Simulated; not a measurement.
# The substitutional impurity Nb_Si in SiC (P6_3mc) at charge −1, part 2 of 2

Aim: the structure, spin and electronic states of Nb_Si in SiC (P6_3mc) with charge −1. The model is a cell of 108 host atoms with 1 Si taken out and 1 Nb put in.

Plane-wave PAW DFT, r2SCAN; relaxation and single points of a defect supercell at fixed charge in a uniform background.

So far: The structure; Relaxing the atoms, r2SCAN.

## Step 2: Relaxing the atoms, r2SCAN (continued)

Level of this step: plane-wave PAW DFT, r2SCAN; relaxation of all atoms of a defect supercell at fixed charge in a uniform background; PAW set soft_1.

The steps of the relaxation:

| step | energy less that of the first step (eV) | largest force component (eV/Å) |
| --- | --- | --- |
| 1 | 0.0000 | 5.6363 |
| 2 | -3.9335 | 1.2577 |
| 3 | -4.9276 | 1.7528 |
| 4 | -5.0981 | 0.3389 |
| 5 | -5.1120 | 0.1140 |
| 6 | -5.1145 | 0.0943 |
| 7 | -5.1173 | 0.0674 |
| 8 | -5.1181 | 0.0370 |
| 9 | -5.1184 | 0.0054 |
| 10 | -5.1184 | 0.0055 |

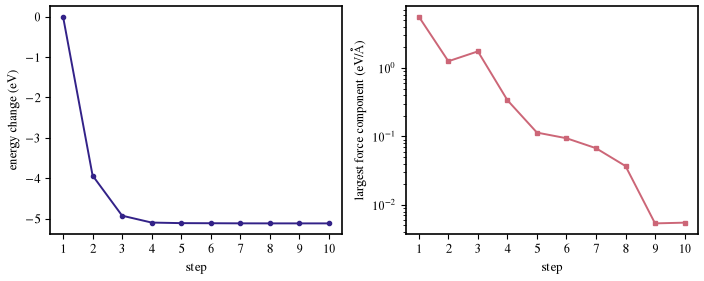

Energy and largest force along the relaxation.

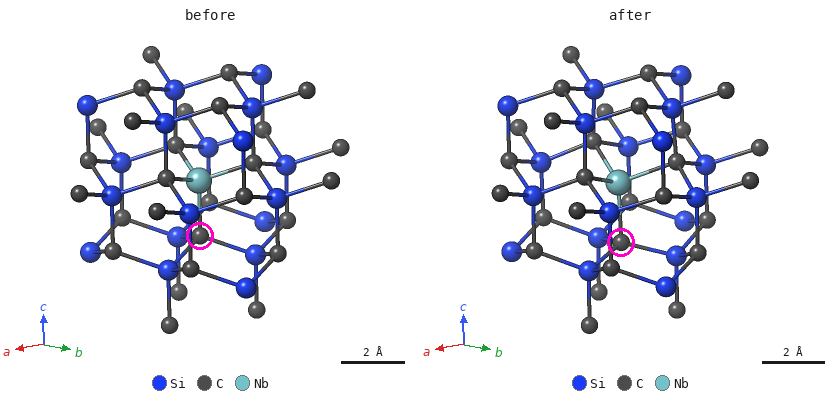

Before and after: the atoms that start within 5 Å of the centre. C104, which moves most, is ringed if it is among them.

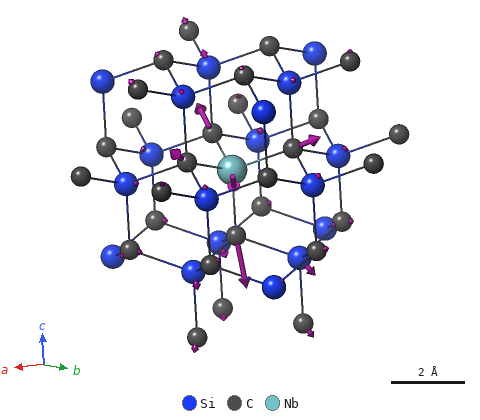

Displacements in the relaxation from the typed sites near the centre, exaggerated, the mean shift taken out; the longest in the cell stands for 0.24 Å.

The atoms that moved most (Å, from the sites as typed, ahead of the random displacement, the mean shift of all atoms taken out):

| atom | dx | dy | dz | length |
| --- | --- | --- | --- | --- |
| C104 | -0.027 | 0.027 | -0.240 | 0.243 |
| C59 | 0.012 | -0.172 | 0.094 | 0.196 |
| Nb101 | -0.034 | -0.106 | -0.112 | 0.158 |
| C71 | -0.095 | 0.073 | 0.053 | 0.131 |
| C107 | 0.076 | 0.039 | 0.069 | 0.110 |
| Si62 | -0.040 | 0.029 | -0.055 | 0.074 |
| Si50 | -0.021 | -0.010 | -0.048 | 0.053 |
| Si51 | 0.008 | -0.018 | 0.046 | 0.050 |

The largest force component ends at 0.0055 eV/Å, within the tolerance of 0.02 eV/Å. The energy fell by 5.12 eV, counted from the randomly displaced start.

Neighbours of Nb101 at the end:

| atom | distance (Å) |
| --- | --- |
| C59 | 2.025 |
| C104 | 2.026 |
| C71 | 2.083 |
| C107 | 2.109 |
| Si50 | 2.975 |
| Si53 | 3.003 |
| Si89 | 3.031 |
| Si65 | 3.062 |
| Si62 | 3.082 |
| Si98 | 3.083 |
| Si29 | 3.098 |

## Step 3: Levels and charges at this geometry

The relaxed structure is kept and the sampling changed to a 2×2×2 shifted mesh. This run also reports how far each state near the gap is spread.

The sampling is now a 2×2×2 shifted mesh.

The input, qm1.point/input.yaml:

```yaml
crystal:
  checkpoint: "../qm1.relax.run"
  host: checkpoint
total_charge: -1
basis:
  ecutwfc: 500
  xc_grid: 2
hamiltonian:
  xc: r2scan
  pseudopotentials: { kind: paw, paw: { folder: soft_1 } }
kpoints:
  mp_grid: { grid: [2, 2, 2], shift: [0.5, 0.5, 0.5] }
scf:
  occupations: { method: fermi_dirac, width: 0.01 }
  max_iter: 100
output:
  forces: true
  eigenvalues: true
  charged_corrections:
    epsilon: [7.09, 7.09, 7.35]
    static_epsilon: [10.43, 10.43, 10.95]
    defect_position: [0.666667, 0.666667, 0.499722]
  eigenstates: { localisation: true }
  populations: true
  band_densities: [{ bands: [v1, v1] }, { bands: [c1, c1] }]
  write_density: true
  write_potential: true
  volumetric_format: npy
  elf: true
checkpoint:
  read: "../qm1.relax.run"
  write: "../qm1.point.run"
  compress: false
  write_wavefunctions: false
  write_every: 100000
```

Run with:

```
$ dft run input.yaml --threads 4 --pin off --max-ram 15073MiB --backend cpu --events-out ev --progress --plain --runs-dir out
```

Numbers of over 12 decimals in the logs are rounded to 6 here.

What it wrote:

```text
[...]
crystal.checkpoint: the structure is that of <dir>, a `relax` run, at its step 10: its result, under r2scan at a charge of -1 e; 108 atoms read, 0 with a starting moment; crystal.structure_sha256 for this input is
[...]
Crystal: 108 atoms, lattice volume = 1116.095 Å³
Basis set: ecut = 500 eV, 28399 PW (Γ), exchange–correlation on 144×144×240 points (8 copies of the dense FFT grid, shifted against one another)
Bands: 329, of which v1, the nominal top of the filled ones, is band 221 counted from 1 (220 counted from 0)
Symmetry: 1 space group operations
[...]
k-points: 4 of 8 (time reversal used)
[...]
SCF iter   9: F=-52040.739746 eV  HF=-52040.739746 eV  |F-HF|=4.44e-9  |Δ(HF+E_count)|=   1.19e-7  Δρ=1.55e-6  dr2=2.45e-8  dr2_τ=1.69e-9  ethr=2.26e-11  ⟨swp⟩=16.2  Hψ=10888  notcnv=0
SCF 1 converged in 9 iterations: F = -52040.739746 eV  dr2 = 2.45e-8
[...]
SCF converged after 9 iterations
Free energy (F): -52040.739746 eV
[...]
Internal energy: -52040.737304 eV  (E = F + TS)
E sigma→0 (E₀):  -52040.738525 eV
Entropy (-TS):   -0.002441 eV (-0.023 meV/atom)
Fermi energy:    12.071978 eV
[...]
--- Forces (eV/Å), atoms counted from 1 ---
  atom   1  Si     0.06804729    -0.01689631     0.01300683
  atom   2  Si    -0.05066464     0.06535137     0.04691939
  [... 2 atoms left out ...]
  atom   5  Si    -0.03018563     0.04181703    -0.10164109
  [... 23 atoms left out ...]
  atom  29  Si     0.15834852    -0.19184040     0.28021718
  [... 29 atoms left out ...]
  atom  59  C     -0.09565470    -0.18809521    -0.04184530
  [... 5 atoms left out ...]
  atom  65  Si    -0.12526263     0.07982612    -0.09904951
  [... 5 atoms left out ...]
  atom  71  C      0.00940018    -0.32475800     0.05970372
  [... 5 atoms left out ...]
  atom  77  Si    -0.02260853     0.06386534    -0.22123467
  [... 11 atoms left out ...]
  atom  89  Si    -0.05012801    -0.02561692     0.21451900
  [... 11 atoms left out ...]
  atom 101  Nb    -0.11041862     0.94516254     0.22741379
  [... 2 atoms left out ...]
  atom 104  C      0.32882574    -0.26921704    -0.12332090
  [... 2 atoms left out ...]
  atom 107  C     -0.04200124    -0.04510107    -0.32608631
  [... 1 atom left out ...]
  max |Σ_I F_I| component: 7.51e-2 eV/Å
[...]
F Makov-Payne    = n/a  (the rows are of the electrons' constant alone; dft place-levels tells what screens the charge)
[...]
--- Band table (eV) ---
[...]
[... further k-points left out ...]
--- Löwdin populations: 108 sites ---
  site symbol       q [e]
     0     Si      2.9396
     1     Si      2.9464
  [... 2 atoms left out ...]
     4     Si      2.9642
  [... 23 atoms left out ...]
    28     Si      2.9718
  [... 29 atoms left out ...]
    58      C      4.9230
  [... 5 atoms left out ...]
    64     Si      2.9784
  [... 5 atoms left out ...]
    70      C      4.9330
  [... 5 atoms left out ...]
    76     Si      2.9532
  [... 11 atoms left out ...]
    88     Si      2.9609
  [... 11 atoms left out ...]
   100     Nb     12.1679
  [... 2 atoms left out ...]
   103      C      4.9452
  [... 2 atoms left out ...]
   106      C      4.9265
  [... 1 atom left out ...]
  spilling = 0.010307 (of n_electrons = 442.000000)
--- Band densities, each state counted as filled ---
  window                                       electrons  max residual (eV)  cut levels
  bands: [v1, v1]                               2.000000             2.8e-9           0
  bands: [c1, c1]                               2.000000             2.6e-4           0
```

Elapsed: 4.3 min, on 4 threads of Arm Neoverse V1, shared host; peak memory 8.2 GiB; 16 min of CPU time.

The column dr2 measures how far the density is from self-consistency, as an energy; F and HF (Harris–Foulkes) agree once it is small.

Under r2SCAN at a 2×2×2 shifted mesh the largest force component on this structure is 0.95 eV/Å, so it isn't at rest in these settings.

States next to the filling edge at the first k-point, on the run's own zero (eigenstates.tsv). The participation number counts the atoms that a state is spread over, of 108; bands count from 0.

| spin | band | energy (eV) | occupation | participation | largest share on | share |
| --- | --- | --- | --- | --- | --- | --- |
| both | 215 | 8.979 | 2.00 | 71.8 | C104 | 0.03 |
| both | 216 | 9.081 | 2.00 | 69.6 | C45 | 0.03 |
| both | 217 | 9.137 | 2.00 | 70.2 | C104 | 0.04 |
| both | 218 | 9.210 | 2.00 | 40.6 | C59 | 0.08 |
| both | 219 | 9.284 | 2.00 | 66.3 | C104 | 0.04 |
| both | 220 | 12.031 | 1.97 | 8.5 | Nb101 | 0.33 |
| both | 221 | 12.240 | 0.00 | 41.5 | Nb101 | 0.12 |
| both | 222 | 12.319 | 0.00 | 25.6 | Nb101 | 0.18 |
| both | 223 | 12.412 | 0.00 | 14.0 | Nb101 | 0.25 |
| both | 224 | 12.719 | 0.00 | 40.3 | Nb101 | 0.13 |
| both | 225 | 12.788 | 0.00 | 21.5 | Nb101 | 0.20 |

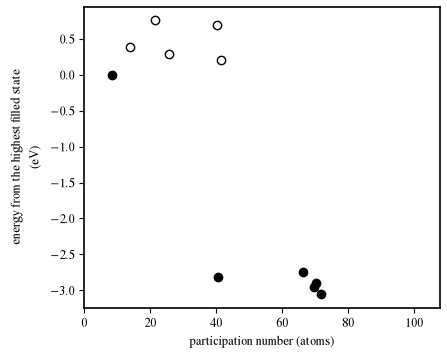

States next to the filling edge at the first k-point: energy against spread. Filled marks are occupied, open marks empty.

Under r2SCAN at the first k-point of a 2×2×2 shifted mesh, the highest filled state is spread over 9 of 108 atoms, and the lowest empty one, 0.21 eV above it, is spread over 41 of 108 atoms.

Valence electrons by atom (Löwdin), nearest atoms first, with the excess over far atoms of the same element, which can also hold differences between inequivalent host sites (the log counts sites from 0):

| atom | distance from the centre (Å) | electrons | excess |
| --- | --- | --- | --- |
| Nb101 | 0.16 | 12.168 | - |
| C107 | 1.99 | 4.926 | -0.056 |
| C71 | 2.02 | 4.933 | -0.050 |
| C59 | 2.08 | 4.923 | -0.060 |
| C104 | 2.13 | 4.945 | -0.038 |
| Si29 | 3.06 | 2.972 | 0.022 |
| Si5 | 3.07 | 2.964 | 0.015 |
| Si65 | 3.09 | 2.978 | 0.029 |

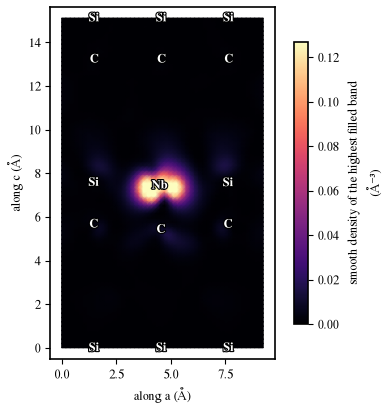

Smooth density of the highest filled band in the ac plane at fractional y = 0.667, through the centre, with atoms of Si and C and Nb within 0.45 Å of it.

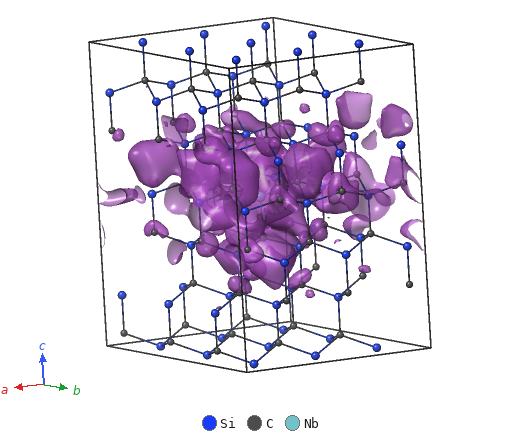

Surface of smooth density of the highest filled band = 0.0023 Å⁻³, which holds about 70 % of the integral of its size.

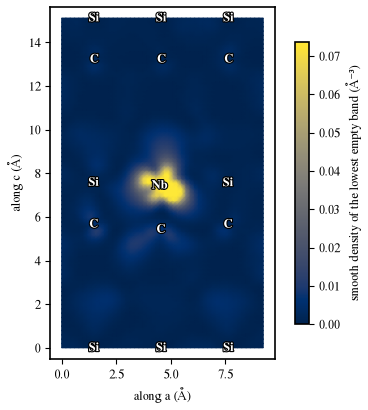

Smooth density of the lowest empty band in the ac plane at fractional y = 0.667, through the centre, with atoms of Si and C and Nb within 0.45 Å of it.

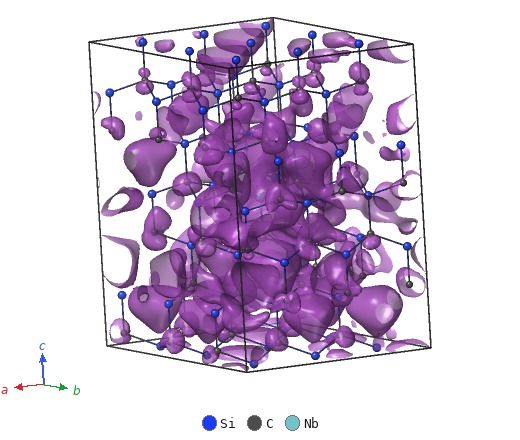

Surface of smooth density of the lowest empty band = 0.0017 Å⁻³, which holds about 70 % of the integral of its size.

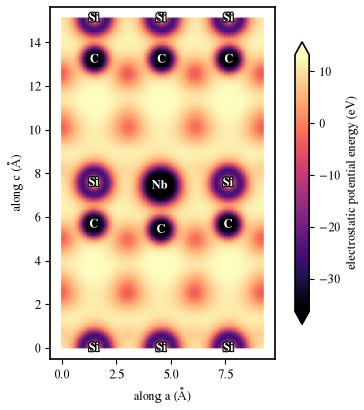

Electrostatic potential energy in the ac plane at fractional y = 0.667, through the centre, with atoms of Si and C and Nb within 0.45 Å of it. With pseudopotentials it is smooth inside the atoms' cores, unlike the true potential.

From the caveats of place-levels on the r2SCAN run of this state at a 2×2×2 shifted mesh, each cut to its opening words:

- charge −1: it parts from the run at its places by a charge that spreads by about 2.4 Å along one vector (1.4 Å or more is wide), by its potential at epsilon [7.09, 7.09, [...]
- charge −1: the host's ions (past the first shell or, of a walk that freed a part, those that it held) aren't shown at rest: they stand up to 0.069 Å off their sites, 1.17 [...]
- charge −1: its sublattices stand up to 0.0147 Å off the host's, which by the two runs' forces adds about +0.01 eV to its energy against the host's, and moves the band [...]

## Step 4: Outcome

```json
{
 "charge": "−1",
 "total moment": "none, the run has no spin polarisation",
 "energy over the lowest state of this charge, uncorrected": "0.36 eV",
 "energy gained in the first finished relaxation of this state as set up": "5.12 eV, from the randomly displaced start",
 "largest displacement from the ideal sites": "0.24 Å",
 "neighbours of Nb101": "C 2.03, C 2.03, C 2.08, C 2.11, Si 2.98, Si 3.00, Si 3.03, Si 3.06 Å",
 "move of Nb101 off its site": "0.16 Å",
 "highest filled state at the first k-point": "spread over 9 of 108 atoms",
 "lowest empty state at the first k-point": "0.21 eV above it, spread over 41 of 108 atoms"
}
```

**Reading.** At charge −1 the cell relaxes by 5.12 eV from its start (a figure that depends in part on that start) in its first finished relaxation; after the last one (r2SCAN) atoms stand up to 0.24 Å from the ideal sites; at the first k-point the highest filled state is spread over 9 of 108 atoms and the lowest empty one lies 0.21 eV above it. place-levels (r2SCAN) holds charge −1 at 2 μB (lowest) and 0 μB (0.34 eV over the lowest), and puts (0/−1) at 2.37 eV (with band filling) above the valence top, with a gap of 2.37 eV. Another run of this charge, with another spin or start, lies 0.36 eV lower under r2SCAN at a 2×2×2 shifted mesh, so this is not the ground state. The energy fell by 5.118 eV from the randomly displaced start; against the sites as typed, C104 ends farthest off, by 0.24 Å, once the mean shift is taken out. What this leaves open: r2SCAN makes the gap too small and tends to spread out bound carriers; force components of up to 0.95 eV/Å remain in a run at the final settings.

[Logs are printed without paths, hosts, clocks, repeated set-up lines and the standing remarks that a program may print on its own settings, such as how far it seeks lower states.]

[Hosts, paths, dates, database ids (printed as entryN), source tags and the programs' standing remarks are cut or masked in the printed files.]

[A defect's name tells the site on which it was built; relaxed atoms can leave that site.]

[For some hosts the program warned that the k-mesh of the response run may be too coarse for force constants and the static dielectric constant; such warnings are not shown here.]
